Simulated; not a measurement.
**Mn3Al: how settings move the results**

Aim, for Mn3Al: relax the cell with several choices of dispersion correction.

Program: an electronic-structure code. Level of theory: DFT PBEsol, scalar-relativistic, plane waves, PAW for the base; runs at other levels say so in their headings and inputs. These are calculated values, not measurements.

1 further run of the same task is left out (set aside as unsound or not needed). Runs told in other sessions of the task aren't counted.

### Step 1. The system as given

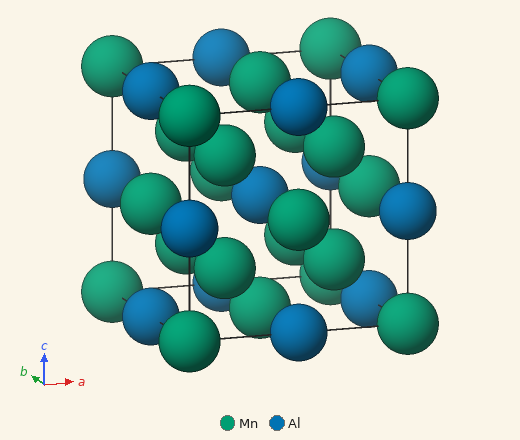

The starting structure, seen slightly off an axis (manganese teal, aluminium blue). Atoms on the faces are drawn again on the opposite ones. The cell drawn here is the conventional one.

Structure file:

```cif
data_structure
_symmetry_space_group_name_H-M 'Fm-3m'
_symmetry_Int_Tables_number 225
_cell_length_a 5.7161
_cell_length_b 5.7161
_cell_length_c 5.7161
_cell_angle_alpha 90.000
_cell_angle_beta 90.000
_cell_angle_gamma 90.000
_cell_volume 186.76
loop_
_atom_site_label
_atom_site_type_symbol
_atom_site_symmetry_multiplicity
_atom_site_Wyckoff_symbol
_atom_site_fract_x
_atom_site_fract_y
_atom_site_fract_z
_atom_site_occupancy
Mn1 Mn 8 c 0.25000 0.25000 0.75000 1
Mn2 Mn 4 a 0.00000 0.00000 0.00000 1
Al1 Al 4 b 0.50000 0.00000 0.00000 1
```

Source of the structure: the Materials Project (structure only). It is taken as it stands there.

### Step 2. The base run, which the others are set against

input.yaml

```yaml
crystal:
  lattice:
    - [0.0, 2.858028, 2.858028]
    - [2.858028, 0.0, 2.858028]
    - [2.858028, 2.858028, 0.0]
  atoms:
    - { symbol: Mn, position: [0.75, 0.75, 0.75], spin: 1.05 }
    - { symbol: Mn, position: [0.25, 0.25, 0.25], spin: 1.05 }
    - { symbol: Mn, position: [0.0, 0.0, 0.0], spin: 0.97 }
    - { symbol: Al, position: [0.5, 0.5, 0.5] }
basis:
  ecutwfc: 420
kpoints:
  mp_grid: { grid: [12, 12, 12] }
hamiltonian:
  xc: pbesol
scf:
  occupations: { method: gaussian, width: 0.1 }
output:
  forces: true
  stress: true
  eigenvalues: true
  populations: true
magnetization:
  spin_polarized: true
```

It was run beforehand and gave: -3032.8070 eV/atom at zero smearing, pressure -2.70 GPa, largest force 0.000 eV/Å, no gap on the mesh, site moments Mn -1.14 (×2), Mn +2.31 μB, in 23 SCF cycles and 3 min.

### Step 3. Relaxation, dispersion correction: D3(BJ)

input.yaml

```yaml
crystal:
  lattice:
    - [0.0, 2.858028, 2.858028]
    - [2.858028, 0.0, 2.858028]
    - [2.858028, 2.858028, 0.0]
  atoms:
    - { symbol: Mn, position: [0.75, 0.75, 0.75], spin: -1.26 }
    - { symbol: Mn, position: [0.25, 0.25, 0.25], spin: -1.26 }
    - { symbol: Mn, position: [0.0, 0.0, 0.0], spin: 2.54 }
    - { symbol: Al, position: [0.5, 0.5, 0.5] }
basis:
  ecutwfc: 420
kpoints:
  mp_grid: { grid: [12, 12, 12] }
hamiltonian:
  xc: pbesol
  dispersion: d3bj
scf:
  occupations: { method: gaussian, width: 0.1 }
output:
  forces: true
  stress: true
  eigenvalues: true
  populations: true
magnetization:
  spin_polarized: true
relax:
  adjacent_minimum: "off"
  f_tol: 0.01
  max_steps: 60
  cell: { stress_tol: 0.05 }
```

Run with:

```
dft run input.yaml --threads 1 --pin off --max-ram 2560MiB --backend cpu --events-out ev --progress --plain --runs-dir out
```

Log:

```text
Warning: RAYON_NUM_THREADS=1 ignored (pool sized by the plan → 1); use --threads N
Engine: dft, x86_64-unknown-linux-gnu
Pseudopotentials: kind: paw
Pseudopotential: Mn, paw, valence charge 15, recommended cutoff 420 eV (normal), Mn.paw
Pseudopotential: Al, paw, valence charge 3, recommended cutoff 420 eV (normal), Al.paw
Functional definition: PBEsol
  exchange = pbesol_x
  correlation = pbesol_c
Crystal: 4 atoms, lattice volume = 46.691 Å³
Basis set: ecut = 420 eV, 941 PW (Γ), exchange–correlation on 60×60×60 points (8 copies of the dense FFT grid, shifted against one another)
Bands: 32, of which v1, the nominal top of the filled ones, is band 24 counted from 1 (23 counted from 0)
Symmetry: 48 space group operations
Space group: Fm-3m (ITA 225), of the structure as read, at distance tolerance 3.6e-5 Å
Magnetic group: BNS 225.116 (UNI 1618), of the structure as read, at distance tolerance 3.6e-5 Å
k-points: 72 of 1728
Non-local potential: Mn, projectors of the file, l = 0: 3, l = 1: 2, l = 2: 3, l = 3: 1
Non-local potential: Al, projectors of the file, l = 0: 2, l = 1: 2, l = 2: 1
PAW form: soft (Blöchl's): semilocal exchange-correlation on the pseudo side does not see the compensation charge
PAW frozen core: Mn, regenerated for the run's functional, and the local potential with it (the file was generated under x = pbe(κ = 0.804, μ = 0.2195149727645171), c = pbe(β = 0.06672455060314922))
PAW frozen core: Al, regenerated for the run's functional, and the local potential with it (the file was generated under x = pbe(κ = 0.804, μ = 0.2195149727645171), c = pbe(β = 0.06672455060314922))
PAW one-centre angular grid: Mn, 590 points (default); XC on 64 Gauss nodes
PAW one-centre angular grid: Al, 110 points (default); XC on 64 Gauss nodes
Initial density: superposition of atomic densities (chi_scale 0.1, normalization cell)
Starting moments: Σ|m| = 5.06 μB on 3 of 4 sites
Initial wavefunctions: pseudopotential atomic-orbital guess
Functional: x = pbesol(κ = 0.804, μ = 0.12345679012345678), c = pbesol(β = 0.046)
SCF iter   1: F=—  HF=-12133.463262 eV  |F-HF|=—  |Δ(HF+E_count)|=         —  Δρ=7.09e-2 (↑6.46e-2 ↓7.09e-2)  dr2=5.69e0  dr2_m=1.74e-1  M=0.000 μB ∫|m|=4.483 μB  β_m=0.30  ethr=3.10e-3  ⟨swp⟩=4.7  Hψ=15620  notcnv=0
Mixer restart at iter 1: flushing history
preconditioner: auto → Kerker (q_TF=auto, 2.741 Å⁻¹)  [metal: Δε(μ)=0.005 eV  Ē_g=5.566 eV  σ=0.100 eV  W_gap=0.03  n_scr=14 (ndim 8)  ℏωp=26.6 eV  f_vac=0.000  D(μ)=3.46/eV (n_scr^D=50)]
spin=Collinear: Kerker preconditioning applied to the charge; magnetization (m = ρ↑ − ρ↓) channel mixes plain (no charge-response kernel on spin).
SCF iter   2: F=—  HF=-12130.806001 eV  |F-HF|=—  |Δ(HF+E_count)|=    2.66e0  Δρ=2.97e-2 (↑2.12e-2 ↓2.97e-2)  dr2=7.48e-1  dr2_m=5.78e-2  M=0.000 μB ∫|m|=4.672 μB  β_m=0.37  ethr=3.10e-3  ⟨swp⟩=3.1  Hψ=8919  notcnv=0  defer=240
SCF iter   3: F=—  HF=-12131.504599 eV  |F-HF|=—  |Δ(HF+E_count)|=   6.99e-1  Δρ=1.52e-2 (↑1.08e-2 ↓1.52e-2)  dr2=1.92e-1  dr2_m=2.74e-2  M=0.001 μB ∫|m|=4.766 μB  β_m=0.68  ethr=1.56e-3  ⟨swp⟩=2.1  Hψ=6750  notcnv=0  defer=240
SCF iter   4: F=—  HF=-12132.592341 eV  |F-HF|=—  |Δ(HF+E_count)|=         —  Δρ=1.13e-2 (↑8.83e-3 ↓1.13e-2)  dr2=1.68e-1  dr2_m=1.07e-2  M=0.002 μB ∫|m|=4.881 μB  β_m=0.68  ethr=4.01e-4  ⟨swp⟩=2.2  Hψ=8196  notcnv=0  defer=232
Mixer restart at iter 4: flushing history
SCF iter   5: F=—  HF=-12132.681067 eV  |F-HF|=—  |Δ(HF+E_count)|=   8.87e-2  Δρ=4.74e-3 (↑3.89e-3 ↓4.74e-3)  dr2=3.13e-2  dr2_m=5.70e-4  M=0.003 μB ∫|m|=4.851 μB  β_m=0.66  ethr=3.50e-4  ⟨swp⟩=2.1  Hψ=7291  notcnv=0  defer=231
SCF iter   6: F=—  HF=-12132.669874 eV  |F-HF|=—  |Δ(HF+E_count)|=   1.12e-2  Δρ=3.79e-3 (↑2.76e-3 ↓3.79e-3)  dr2=2.56e-2  dr2_m=7.96e-4  M=0.002 μB ∫|m|=4.891 μB  β_m=0.72  ethr=6.51e-5  ⟨swp⟩=2.0  Hψ=9189  notcnv=0  defer=231
SCF iter   7: F=—  HF=-12132.664023 eV  |F-HF|=—  |Δ(HF+E_count)|=   5.85e-3  Δρ=2.05e-3 (↑2.05e-3 ↓1.02e-3)  dr2=2.59e-3  dr2_m=3.01e-4  M=0.003 μB ∫|m|=4.919 μB  β_m=0.66  ethr=5.34e-5  ⟨swp⟩=2.0  Hψ=7281  notcnv=0  defer=231
SCF iter   8: F=—  HF=-12132.664157 eV  |F-HF|=—  |Δ(HF+E_count)|=   1.35e-4  Δρ=1.11e-3 (↑1.11e-3 ↓1.08e-3)  dr2=1.53e-3  dr2_m=2.49e-5  M=0.002 μB ∫|m|=4.911 μB  β_m=0.83  ethr=5.39e-6  ⟨swp⟩=2.1  Hψ=6576  notcnv=0  defer=231
SCF iter   9: F=—  HF=-12132.665351 eV  |F-HF|=—  |Δ(HF+E_count)|=   1.19e-3  Δρ=7.51e-4 (↑7.51e-4 ↓4.97e-4)  dr2=1.41e-4  dr2_m=1.29e-4  M=0.002 μB ∫|m|=4.925 μB  β_m=0.89  ethr=3.18e-6  ⟨swp⟩=2.2  Hψ=6686  notcnv=0  defer=231
SCF iter  10: F=—  HF=-12132.665354 eV  |F-HF|=—  |Δ(HF+E_count)|=   2.87e-6  Δρ=4.19e-4 (↑4.19e-4 ↓2.11e-4)  dr2=5.32e-5  dr2_m=2.77e-5  M=0.002 μB ∫|m|=4.928 μB  β_m=0.95  ethr=2.93e-7  ⟨swp⟩=2.0  Hψ=5847  notcnv=0  defer=231
SCF iter  11: F=—  HF=-12132.665342 eV  |F-HF|=—  |Δ(HF+E_count)|=   1.19e-5  Δρ=5.13e-5 (↑5.13e-5 ↓2.18e-5)  dr2=2.20e-6  dr2_m=1.03e-7  M=0.002 μB ∫|m|=4.926 μB  β_m=0.97  ethr=1.11e-7  ⟨swp⟩=2.0  Hψ=7029  notcnv=0  defer=231
SCF iter  12: F=—  HF=-12132.665341 eV  |F-HF|=—  |Δ(HF+E_count)|=   1.48e-7  Δρ=5.66e-6 (↑5.66e-6 ↓4.07e-6)  dr2=1.92e-8  dr2_m=4.99e-9  M=0.002 μB ∫|m|=4.925 μB  β_m=0.99  ethr=4.58e-9  ⟨swp⟩=2.3  Hψ=6954  notcnv=0  defer=231
SCF iter  13: F=—  HF=-12132.665341 eV  |F-HF|=—  |Δ(HF+E_count)|=   2.43e-9  Δρ=7.89e-6 (↑7.89e-6 ↓1.93e-6)  dr2=3.22e-8  dr2_m=5.86e-9  M=0.002 μB ∫|m|=4.925 μB  β_m=0.99  ethr=3.99e-11  ⟨swp⟩=2.1  Hψ=6297  notcnv=0  defer=231
SCF iter  14: F=-12132.665341 eV  HF=-12132.665341 eV  |F-HF|=2.42e-9  |Δ(HF+E_count)|=   2.16e-9  Δρ=1.16e-6 (↑1.16e-6 ↓8.82e-7)  dr2=2.22e-9  dr2_m=1.60e-11  M=0.002 μB ∫|m|=4.925 μB  ethr=3.99e-11  ⟨swp⟩=7.1  Hψ=16518  notcnv=0
SCF 1 converged in 14 iterations: F = -12132.665341 eV  dr2 = 2.22e-9
relax step   1: F+E_penalty+E_count = -12132.66534148 eV  Δ(F+E_penalty+E_count) = +0.000e0 eV  max|allowed force component| = 7.517e-18 eV/Å  Δτ_max = 0.0000 Å  P = -7.605 GPa  Ω = 46.691 Å³  (14 SCF iters, dr2 threshold 1.00e-7 eV, accepted)
[... 21 lines left out ...]
relax step   2: F+E_penalty+E_count = -12132.70815721 eV  Δ(F+E_penalty+E_count) = -4.282e-2 eV  max|allowed force component| = 1.272e-17 eV/Å  Δτ_max = 0.0000 Å  P = -3.700 GPa  Ω = 45.499 Å³  energy of the carried Pulay correction = +3.685e-4 eV  (11 SCF iters, dr2 threshold 4.00e-7 eV, accepted)
[... 17 lines left out ...]
relax step   3: F+E_penalty+E_count = -12132.71988345 eV  Δ(F+E_penalty+E_count) = -1.173e-2 eV  max|allowed force component| = 1.156e-17 eV/Å  Δτ_max = 0.0000 Å  P = +0.383 GPa  Ω = 44.426 Å³  energy of the carried Pulay correction = +7.088e-4 eV  (11 SCF iters, dr2 threshold 4.00e-7 eV, accepted)
[... 12 lines left out ...]
relax step   4: F+E_penalty+E_count = -12132.71996736 eV  Δ(F+E_penalty+E_count) = -8.392e-5 eV  max|allowed force component| = 1.388e-17 eV/Å  Δτ_max = 0.0000 Å  P = +0.006 GPa  Ω = 44.521 Å³  energy of the carried Pulay correction = +6.785e-4 eV  (8 SCF iters, dr2 threshold 3.67e-7 eV, accepted)
[... 16 lines left out ...]
relax step   5: F+E_penalty+E_count = -12132.71942683 eV  Δ(F+E_penalty+E_count) = +5.405e-4 eV  max|allowed force component| = 2.429e-17 eV/Å  Δτ_max = 0.0000 Å  P = -0.011 GPa  Ω = 44.521 Å³  stress off target by 1.06e-2 GPa  SCF on the basis re-selected at this cell (its energy is not comparable with the rows above)  (11 SCF iters)
basis re-selected at this cell: Δ(F+E_penalty+E_count) = +5.405e-4 eV, ΔP = -0.016 GPa vs the last step (what re-selecting the basis moved, of the pressure what is left beyond the Pulay correction that the steps carried, after the strain that the cell walked since its last selection, with what the two solves' SCF thresholds leave and, on support functions, any second-order correction that the steps lacked; it is no measure of the basis error at this ecutwfc). The dense FFT grid was sized anew with the basis: this SCF ran on 27×27×27 points, the steps before it on 30×30×30, so part of this shift can come from that change (see relax.cell in the input reference). This SCF's stress stands 1.06e-2 GPa from its target on what of the cell is left free (relax.cell.stress_tol is 5.00e-2 GPa) and its largest allowed force component is 2.43e-17 eV/Å (relax.f_tol is 1.00e-2 eV/Å): within both
SCF converged after 11 iterations
Magnetization: 0.0055 μB (24.0027 up, 23.9973 down)
Absolute magnetization: 4.1722 μB (∫|ρ↑−ρ↓|, with the PAW one-centre terms)
Spin contamination: 1.5089 ħ² per cell (⟨S²⟩ above its minimum at these occupations)
Per-site moments (μB) at R_I (Å): [(-0.9599233421110406, 1.0049198020343073), (-0.9599233421110409, 1.0049198020343073), (1.95803275285696, 1.0049198020343073), (-0.003291498607877997, 1.0049198020343073)]
Free energy (F): -12132.719427 eV
Harris-Foulkes:  -12132.719427 eV  (|F-HF|=5.46e-12)
Internal energy: -12132.694064 eV  (E = F + TS)
E sigma→0 (E₀):  -12132.706745 eV
Entropy (-TS):   -0.025363 eV (-6.341 meV/atom)
Fermi energy:    17.549257 eV
--- Per-component energies (eV) ---
  E_band       = -556.317928
  E_kinetic    = 954.141188
  E_local      = -5711.984965  (includes V_loc(G=0)·N_el)
  E_nonlocal   = 730.057868
  E_hartree    = 2416.549754
  E_xc         = -386.452806
  E_vxc        = -475.518033  (∫ρ·V_xc dr)
  E_paw        = -4259.366224  (= ΣΔE_a)
  E_vpaw       = -886.113434  (= ΣTr[D̂ρ^β])
  E_aug_tail   = -0.000031  (compensation charges beyond the density's cutoff)
  E_ewald      = -5874.673160
  E_disp       = -1.493779  (pairwise vdW)
  E_core_change = 0.528090  (= ΣΔE_core)
  E_smearing   = -0.025363  (= −TS)
  E_closure    = -0.000000  (closes the sum)
  Σ components = -12132.719427   (vs F -12132.719427, Δ=0.00e0)
--- Forces (eV/Å), atoms counted from 1 ---
  atom   1  Mn     0.00000000     0.00000000    -0.00000000
  atom   2  Mn    -0.00000000    -0.00000000    -0.00000000
  atom   3  Mn    -0.00000000     0.00000000     0.00000000
  atom   4  Al    -0.00000000     0.00000000    -0.00000000
  max |Σ_I F_I| component: 1.39e-17 eV/Å
--- Stress (GPa, compression-positive) ---
       -0.010558       0.000000      -0.000000
        0.000000      -0.010558       0.000000
       -0.000000       0.000000      -0.010558
  P = ⅓ Tr σ = -0.0106 GPa (-0.106 kbar)
--- Band table (eV; the first three rows and the last of 144) ---
  k-point 0 ↑: bands = ["-62.6814", "-60.6415", "-60.6112", "-31.5573", "-31.5573", "-31.5573", "-29.6006", "-29.6006", "-29.6006", "-29.4830", "-29.4830", "-29.4830", "7.7589", "13.5783", "13.5783", "14.5551", "14.5551", "14.5551", "14.9036", "14.9036", "14.9036", "17.5846", "17.5846", "18.4952", "18.4952", "18.4952", "18.9842", "18.9842", "24.1051", "24.1051", "24.1051", "24.6310"]
[... 3 lines left out ...]
--- Relaxed structure (4 steps of the walk, 4 accepted, 1 SCFs on fresh bases) ---
  F+E_penalty+E_count = -12132.71942683 eV   max|allowed force component| = 2.429e-17 eV/Å   (the final SCF, on the basis selected at the relaxed cell)
  cell:  # Å, volume = 44.5205 Å³
    - [-7.961518803329985e-35, 2.813045906513904, 2.813045906513904]
    - [2.813045906513904, -3.4712221972170587e-34, 2.813045906513904]
    - [2.813045906513904, 2.813045906513904, -2.4203017156254057e-34]
  atoms:
    - { symbol: Mn, position: [0.7499999999999999, 0.7499999999999999, 0.7499999999999999] }
    - { symbol: Mn, position: [0.25, 0.25, 0.25] }
    - { symbol: Mn, position: [2.0770882111093578e-34, -3.6429728324113936e-34, -1.9094081347941985e-34] }
    - { symbol: Al, position: [0.5, 0.5, 0.5] }
--- Löwdin populations: 4 sites ---
  site symbol       q [e]    m [muB]
     0     Mn     14.6802    -1.0584
     1     Mn     14.6802    -1.0584
     2     Mn     14.4839     2.1157
     3     Al      3.6790     0.0082
  spilling = 0.009930 (of n_electrons = 48.000000)
```

Wall time 2.7 min (1 thread of Intel Xeon at 2.50GHz (Skylake/Cascade Lake), shared host); peak memory 0.51 GiB.

Step by step:

| step | E - E(step 1) (eV/cell) | largest force component (eV/Å) | pressure (GPa) | volume (Å³) |
| --- | --- | --- | --- | --- |
| 1 | 0.0000 | 0.0000 | -7.61 | 46.69 |
| 2 | -0.0428 | 0.0000 | -3.70 | 45.50 |
| 3 | -0.0545 | 0.0000 | 0.38 | 44.43 |
| 4 | -0.0546 | 0.0000 | 0.01 | 44.52 |
| 5 | -0.0541 | 0.0000 | -0.01 | 44.52 |

Step 1 is the start. Step 5 repeats the geometry before it on a plane-wave basis chosen anew for that cell, so its energy need not be comparable with the rows above.

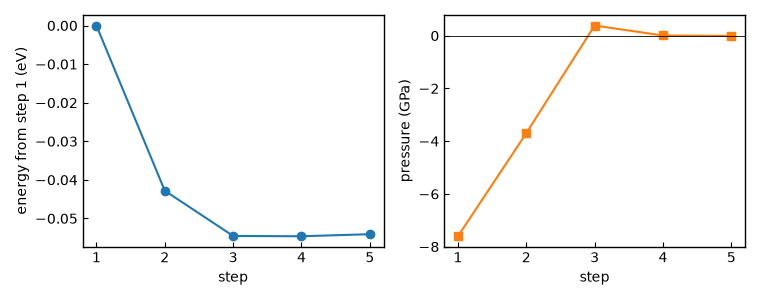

Energy and pressure along the relaxation.

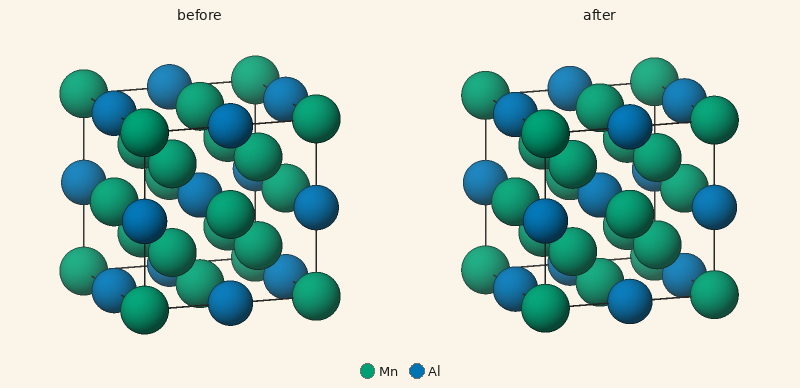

Before and after, at one scale. The change is too small to see at this scale.

Lengths and angles in the start's conventional setting:

|  | before | after | change |
| --- | --- | --- | --- |
| a (Å) | 5.716 | 5.626 | -1.6 % |
| b (Å) | 5.716 | 5.626 | -1.6 % |
| c (Å) | 5.716 | 5.626 | -1.6 % |
| volume (Å³/atom) | 11.67 | 11.13 | -4.6 % |
| shortest distance (Å) | 2.475 | 2.436 | -1.6 % |
| space group (0.01 Å) | Fm-3m | Fm-3m | same |

The run keeps the 48 symmetry operations of the start, so it could not have lowered the symmetry.

Result: -3033.1767 eV/atom at zero smearing, volume 11.13 Å³/atom and no gap on the mesh. Site moments in spheres: Mn -0.96 (×2), Mn +1.96 μB; cell moment 0.01 μB.

(Continued in part 2 of 4.)
